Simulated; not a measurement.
# AlBH (quartet): wB97M-V, B2PLYP over vertical spin and charge gaps, def2-QZVPP

How well do these functionals follow the top wave-function level for AlBH (quartet) over vertical spin and charge gaps?

Program: an electronic-structure code, Gaussian basis. Level of theory: def2-QZVPP, all electrons in the functionals, frozen cores in the correlation of double hybrids and RPA. These are calculated values, not measurements.

The runs, in order: wB97M-V, B2PLYP, at charge 0, quartet; charge 0, doublet; charge 0, sextet; charge 1, triplet; charge 1, quintet.

### 1 The system

The geometry is a PBE0/def2-TZVP stationary point (not a proven minimum).

3 atoms, charge 0, spin multiplicity 4.

Atoms are counted from 1 here; the program's logs count them from 0.

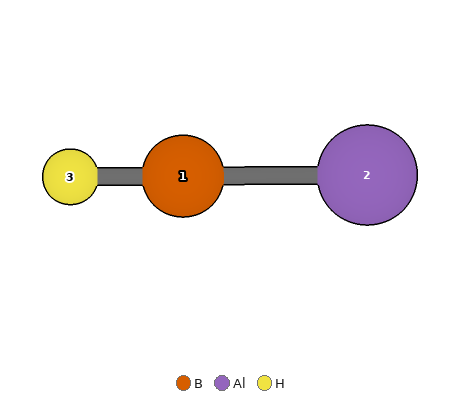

The geometry (boron orange, aluminium purple, hydrogen yellow); atoms are numbered from 1 in the order of the file.

No dispersion term is added; wB97M-V holds VV10 nonlocal correlation.

The geometry shown and the zero of energy belong to the point charge 0, quartet. The yardstick, UCCSD(T), and other wave-function levels (R restricted, U unrestricted, valence and pair active spaces) come from earlier runs.

### 2 wB97M-V, charge 0, quartet

in.yaml reads:

```yaml
crystal:
  periodic: [false, false, false]
  atoms:
    - {symbol: B, position_ang: [0.000000, 0.000000, 0.251900]}
    - {symbol: Al, position_ang: [0.000000, 0.000000, -1.688900]}
    - {symbol: H, position_ang: [0.000000, 0.000000, 1.437000]}
basis:
  gaussian: {orbitals: "def2-QZVPP.json"}
magnetization: {spin_polarized: true, initial_magnetization: 3}
hamiltonian: {xc: {name: wB97M-V}}
output: {orbitals: {seedname: orbitals}}
```

The run is started by

```sh
$ dft run in.yaml --threads 1 --pin off --events-out ev --progress --plain --max-ram 2393MiB
```

Output:

```text
Functional definition: wB97M-V
  name "wB97M-V"
  cite "Mardirossian & Head-Gordon, J. Chem. Phys. 144, 214110 (2016) doi:10.1063/1.4952647"
  cite "Becke, J. Chem. Phys. 107, 8554 (1997) doi:10.1063/1.475007"
  cite "Vydrov & Van Voorhis, J. Chem. Phys. 133, 244103 (2010) doi:10.1063/1.3521275"
  # Of w^i u^j: cxij and so on, Table III.
  parameter omega = 0.3/bohr
  parameter cx = 0.15
  parameter cx01 = 1.007
  parameter cx10 = 0.259
  parameter css00 = 0.443
  parameter css04 = -1.437
  parameter css10 = -4.535
  parameter css20 = -3.390
  parameter css43 = 4.278
  parameter cos00 = 1.000
  parameter cos10 = 1.358
  parameter cos20 = 2.924
  parameter cos21 = -8.812
  parameter cos60 = -1.390
  parameter cos61 = 9.142
  parameter b = 6.0
  parameter c = 0.01
  gx(w, u) = 1 - cx + cx01*u + cx10*w
  gss(w, u) = css00 + css04*u^4 + css10*w + css20*w^2 + css43*w^4*u^3
  gos(w, u) = cos00 + cos10*w + (cos20 + cos21*u)*w^2 + (cos60 + cos61*u)*w^6
  exchange = spin_sum(e_x_unif_sr(omega)*gx(b97_w, b97_u_x)) + cx*exact_x_sr(omega) + exact_x_lr(omega)
  correlation = spin_sum(e_c_pw_mod_same_spin*gss(b97_w, b97_u_same))
      + integral(e_c_pw_mod_opposite_spin*gos(b97_w_opposite, b97_u_opposite)) + vv10(b, c)
617 factors; their error is unknown
178 factors; integrals over basis functions are off by at most 2.5e-5 eV
mean field evaluation 1: about -7282.1549 eV, gradient 1.8e1 eV
mean field evaluation 2: about -7283.1211 eV, gradient 1.4e1 eV
mean field evaluation 4: about -7284.7220 eV, gradient 5.6e-1 eV
mean field evaluation 8: about -7284.7328 eV, gradient 5.7e-2 eV
mean field evaluation 16: about -7284.7342 eV, gradient 2.5e-4 eV
mean field -7284.73419132 eV, -267.7090437607 hartree, gradient 1.1e-5 eV, S^2 3.753426; 0 other end points of the search recorded, 0 dependent functions left out
reference -7284.73423550 eV, -267.7090453844 hartree; 11, 8 occupied and 146, 149 virtual orbitals, 617 factors
Total energy: -7284.73423550 eV, -267.7090453844 hartree
```

Run time: 12 s. Hardware: 1 thread of Arm Neoverse V2, shared host; peak memory 0.34 GiB.

From the report: ⟨S²⟩ of the determinant 3.753 (pure quartet: 3.75).

### 3 wB97M-V, charge 0, doublet

in.yaml: that of step 2 with these lines changed.

```diff
@@ -8,3 +8,3 @@
   gaussian: {orbitals: "def2-QZVPP.json"}
-magnetization: {spin_polarized: true, initial_magnetization: 3}
+magnetization: {spin_polarized: true, initial_magnetization: 1}
 hamiltonian: {xc: {name: wB97M-V}}
```

Launched as before.

Output:

```text
Functional definition: wB97M-V
  name "wB97M-V"
  cite "Mardirossian & Head-Gordon, J. Chem. Phys. 144, 214110 (2016) doi:10.1063/1.4952647"
  cite "Becke, J. Chem. Phys. 107, 8554 (1997) doi:10.1063/1.475007"
  cite "Vydrov & Van Voorhis, J. Chem. Phys. 133, 244103 (2010) doi:10.1063/1.3521275"
  # Of w^i u^j: cxij and so on, Table III.
  parameter omega = 0.3/bohr
  parameter cx = 0.15
  parameter cx01 = 1.007
  parameter cx10 = 0.259
  parameter css00 = 0.443
  parameter css04 = -1.437
  parameter css10 = -4.535
  parameter css20 = -3.390
  parameter css43 = 4.278
  parameter cos00 = 1.000
  parameter cos10 = 1.358
  parameter cos20 = 2.924
  parameter cos21 = -8.812
  parameter cos60 = -1.390
  parameter cos61 = 9.142
  parameter b = 6.0
  parameter c = 0.01
  gx(w, u) = 1 - cx + cx01*u + cx10*w
  gss(w, u) = css00 + css04*u^4 + css10*w + css20*w^2 + css43*w^4*u^3
  gos(w, u) = cos00 + cos10*w + (cos20 + cos21*u)*w^2 + (cos60 + cos61*u)*w^6
  exchange = spin_sum(e_x_unif_sr(omega)*gx(b97_w, b97_u_x)) + cx*exact_x_sr(omega) + exact_x_lr(omega)
  correlation = spin_sum(e_c_pw_mod_same_spin*gss(b97_w, b97_u_same))
      + integral(e_c_pw_mod_opposite_spin*gos(b97_w_opposite, b97_u_opposite)) + vv10(b, c)
617 factors; their error is unknown
178 factors; integrals over basis functions are off by at most 2.5e-5 eV
mean field evaluation 1: about -7284.1576 eV, gradient 9.1e0 eV
mean field evaluation 2: about -7284.7094 eV, gradient 3.2e0 eV
mean field evaluation 4: about -7284.7920 eV, gradient 2.0e-1 eV
mean field evaluation 8: about -7284.7947 eV, gradient 3.4e-2 eV
mean field evaluation 16: about -7284.7948 eV, gradient 3.3e-5 eV
mean field evaluation 32: about -7284.7948 eV, gradient 3.7e-6 eV
mean field -7284.79478271 eV, -267.7112704533 hartree, gradient 3.7e-6 eV, S^2 0.751831; 3 other end points of the search recorded, 0 dependent functions left out
reference -7284.79482712 eV, -267.7112720854 hartree; 10, 9 occupied and 147, 148 virtual orbitals, 617 factors
Total energy: -7284.79482712 eV, -267.7112720854 hartree
```

Run time: 29 s. Hardware: 1 thread of Arm Neoverse V2, shared host; peak memory 0.44 GiB.

From the report: ⟨S²⟩ of the determinant 0.752 (pure doublet: 0.75).

From charge 0, quartet: -5.8 kJ/mol.

### 4 wB97M-V, charge 0, sextet

in.yaml: that of step 3 with these lines changed.

```diff
@@ -8,3 +8,3 @@
   gaussian: {orbitals: "def2-QZVPP.json"}
-magnetization: {spin_polarized: true, initial_magnetization: 1}
+magnetization: {spin_polarized: true, initial_magnetization: 5}
 hamiltonian: {xc: {name: wB97M-V}}
```

Same command.

Output:

```text
Functional definition: wB97M-V
  name "wB97M-V"
  cite "Mardirossian & Head-Gordon, J. Chem. Phys. 144, 214110 (2016) doi:10.1063/1.4952647"
  cite "Becke, J. Chem. Phys. 107, 8554 (1997) doi:10.1063/1.475007"
  cite "Vydrov & Van Voorhis, J. Chem. Phys. 133, 244103 (2010) doi:10.1063/1.3521275"
  # Of w^i u^j: cxij and so on, Table III.
  parameter omega = 0.3/bohr
  parameter cx = 0.15
  parameter cx01 = 1.007
  parameter cx10 = 0.259
  parameter css00 = 0.443
  parameter css04 = -1.437
  parameter css10 = -4.535
  parameter css20 = -3.390
  parameter css43 = 4.278
  parameter cos00 = 1.000
  parameter cos10 = 1.358
  parameter cos20 = 2.924
  parameter cos21 = -8.812
  parameter cos60 = -1.390
  parameter cos61 = 9.142
  parameter b = 6.0
  parameter c = 0.01
  gx(w, u) = 1 - cx + cx01*u + cx10*w
  gss(w, u) = css00 + css04*u^4 + css10*w + css20*w^2 + css43*w^4*u^3
  gos(w, u) = cos00 + cos10*w + (cos20 + cos21*u)*w^2 + (cos60 + cos61*u)*w^6
  exchange = spin_sum(e_x_unif_sr(omega)*gx(b97_w, b97_u_x)) + cx*exact_x_sr(omega) + exact_x_lr(omega)
  correlation = spin_sum(e_c_pw_mod_same_spin*gss(b97_w, b97_u_same))
      + integral(e_c_pw_mod_opposite_spin*gos(b97_w_opposite, b97_u_opposite)) + vv10(b, c)
617 factors; their error is unknown
178 factors; integrals over basis functions are off by at most 2.5e-5 eV
mean field evaluation 1: about -7276.6125 eV, gradient 1.3e1 eV
mean field evaluation 2: about -7277.6967 eV, gradient 6.2e0 eV
mean field evaluation 4: about -7278.0132 eV, gradient 7.7e-1 eV
mean field evaluation 8: about -7278.0562 eV, gradient 4.8e-2 eV
mean field evaluation 16: about -7278.0578 eV, gradient 1.8e-4 eV
mean field -7278.05776881 eV, -267.4636897591 hartree, gradient 6.1e-5 eV, S^2 8.750617; 0 other end points of the search recorded, 0 dependent functions left out
reference -7278.05781137 eV, -267.4636913230 hartree; 12, 7 occupied and 145, 150 virtual orbitals, 617 factors
Total energy: -7278.05781137 eV, -267.4636913230 hartree
```

Wall time 12 s (1 thread of Arm Neoverse V2, shared host); peak memory 0.34 GiB.

From the report: ⟨S²⟩ of the determinant 8.751 (pure sextet: 8.75).

From charge 0, quartet: +644.2 kJ/mol.

### 5 wB97M-V, charge 1, triplet

in.yaml: that of step 4 with these lines changed.

```diff
@@ -8,3 +8,4 @@
   gaussian: {orbitals: "def2-QZVPP.json"}
-magnetization: {spin_polarized: true, initial_magnetization: 5}
+total_charge: 1
+magnetization: {spin_polarized: true, initial_magnetization: 2}
 hamiltonian: {xc: {name: wB97M-V}}
```

The command is unchanged.

Output:

```text
Functional definition: wB97M-V
  name "wB97M-V"
  cite "Mardirossian & Head-Gordon, J. Chem. Phys. 144, 214110 (2016) doi:10.1063/1.4952647"
  cite "Becke, J. Chem. Phys. 107, 8554 (1997) doi:10.1063/1.475007"
  cite "Vydrov & Van Voorhis, J. Chem. Phys. 133, 244103 (2010) doi:10.1063/1.3521275"
  # Of w^i u^j: cxij and so on, Table III.
  parameter omega = 0.3/bohr
  parameter cx = 0.15
  parameter cx01 = 1.007
  parameter cx10 = 0.259
  parameter css00 = 0.443
  parameter css04 = -1.437
  parameter css10 = -4.535
  parameter css20 = -3.390
  parameter css43 = 4.278
  parameter cos00 = 1.000
  parameter cos10 = 1.358
  parameter cos20 = 2.924
  parameter cos21 = -8.812
  parameter cos60 = -1.390
  parameter cos61 = 9.142
  parameter b = 6.0
  parameter c = 0.01
  gx(w, u) = 1 - cx + cx01*u + cx10*w
  gss(w, u) = css00 + css04*u^4 + css10*w + css20*w^2 + css43*w^4*u^3
  gos(w, u) = cos00 + cos10*w + (cos20 + cos21*u)*w^2 + (cos60 + cos61*u)*w^6
  exchange = spin_sum(e_x_unif_sr(omega)*gx(b97_w, b97_u_x)) + cx*exact_x_sr(omega) + exact_x_lr(omega)
  correlation = spin_sum(e_c_pw_mod_same_spin*gss(b97_w, b97_u_same))
      + integral(e_c_pw_mod_opposite_spin*gos(b97_w_opposite, b97_u_opposite)) + vv10(b, c)
617 factors; their error is unknown
178 factors; integrals over basis functions are off by at most 2.5e-5 eV
mean field evaluation 1: about -7274.6421 eV, gradient 1.8e1 eV
mean field evaluation 2: about -7276.6320 eV, gradient 9.1e0 eV
mean field evaluation 4: about -7277.1661 eV, gradient 5.0e-1 eV
mean field evaluation 8: about -7277.1736 eV, gradient 1.2e-1 eV
mean field evaluation 16: about -7277.1739 eV, gradient 2.7e-5 eV
mean field -7277.17389946 eV, -267.4312081597 hartree, gradient 2.7e-5 eV, S^2 2.003077; 0 other end points of the search recorded, 0 dependent functions left out
reference -7277.17394693 eV, -267.4312099041 hartree; 10, 8 occupied and 147, 149 virtual orbitals, 617 factors
Total energy: -7277.17394693 eV, -267.4312099041 hartree
```

It took 11 s on 1 thread of Arm Neoverse V2, shared host; peak memory 0.34 GiB.

From the report: ⟨S²⟩ of the determinant 2.003 (pure triplet: 2.00).

From charge 0, quartet: +729.5 kJ/mol.

### 6 wB97M-V, charge 1, quintet

in.yaml: that of step 5 with these lines changed.

```diff
@@ -9,3 +9,3 @@
 total_charge: 1
-magnetization: {spin_polarized: true, initial_magnetization: 2}
+magnetization: {spin_polarized: true, initial_magnetization: 4}
 hamiltonian: {xc: {name: wB97M-V}}
```

The command is unchanged.

Output:

```text
Functional definition: wB97M-V
  name "wB97M-V"
  cite "Mardirossian & Head-Gordon, J. Chem. Phys. 144, 214110 (2016) doi:10.1063/1.4952647"
  cite "Becke, J. Chem. Phys. 107, 8554 (1997) doi:10.1063/1.475007"
  cite "Vydrov & Van Voorhis, J. Chem. Phys. 133, 244103 (2010) doi:10.1063/1.3521275"
  # Of w^i u^j: cxij and so on, Table III.
  parameter omega = 0.3/bohr
  parameter cx = 0.15
  parameter cx01 = 1.007
  parameter cx10 = 0.259
  parameter css00 = 0.443
  parameter css04 = -1.437
  parameter css10 = -4.535
  parameter css20 = -3.390
  parameter css43 = 4.278
  parameter cos00 = 1.000
  parameter cos10 = 1.358
  parameter cos20 = 2.924
  parameter cos21 = -8.812
  parameter cos60 = -1.390
  parameter cos61 = 9.142
  parameter b = 6.0
  parameter c = 0.01
  gx(w, u) = 1 - cx + cx01*u + cx10*w
  gss(w, u) = css00 + css04*u^4 + css10*w + css20*w^2 + css43*w^4*u^3
  gos(w, u) = cos00 + cos10*w + (cos20 + cos21*u)*w^2 + (cos60 + cos61*u)*w^6
  exchange = spin_sum(e_x_unif_sr(omega)*gx(b97_w, b97_u_x)) + cx*exact_x_sr(omega) + exact_x_lr(omega)
  correlation = spin_sum(e_c_pw_mod_same_spin*gss(b97_w, b97_u_same))
      + integral(e_c_pw_mod_opposite_spin*gos(b97_w_opposite, b97_u_opposite)) + vv10(b, c)
617 factors; their error is unknown
178 factors; integrals over basis functions are off by at most 2.5e-5 eV
mean field evaluation 1: about -7269.1881 eV, gradient 2.1e1 eV
mean field evaluation 2: about -7271.4566 eV, gradient 1.4e1 eV
mean field evaluation 4: about -7272.8479 eV, gradient 8.8e-1 eV
mean field evaluation 8: about -7272.9018 eV, gradient 1.4e-1 eV
mean field evaluation 16: about -7272.9038 eV, gradient 1.6e-4 eV
mean field -7272.90377120 eV, -267.2742838405 hartree, gradient 2.6e-5 eV, S^2 6.000663; 0 other end points of the search recorded, 0 dependent functions left out
reference -7272.90381761 eV, -267.2742855461 hartree; 11, 7 occupied and 146, 150 virtual orbitals, 617 factors
Total energy: -7272.90381761 eV, -267.2742855461 hartree
```

Run time: 11 s. Hardware: 1 thread of Arm Neoverse V2, shared host; peak memory 0.34 GiB.

From the report: ⟨S²⟩ of the determinant 6.001 (pure quintet: 6.00).

From charge 0, quartet: +1141.5 kJ/mol.

(Part 1 of 2 ends here.)
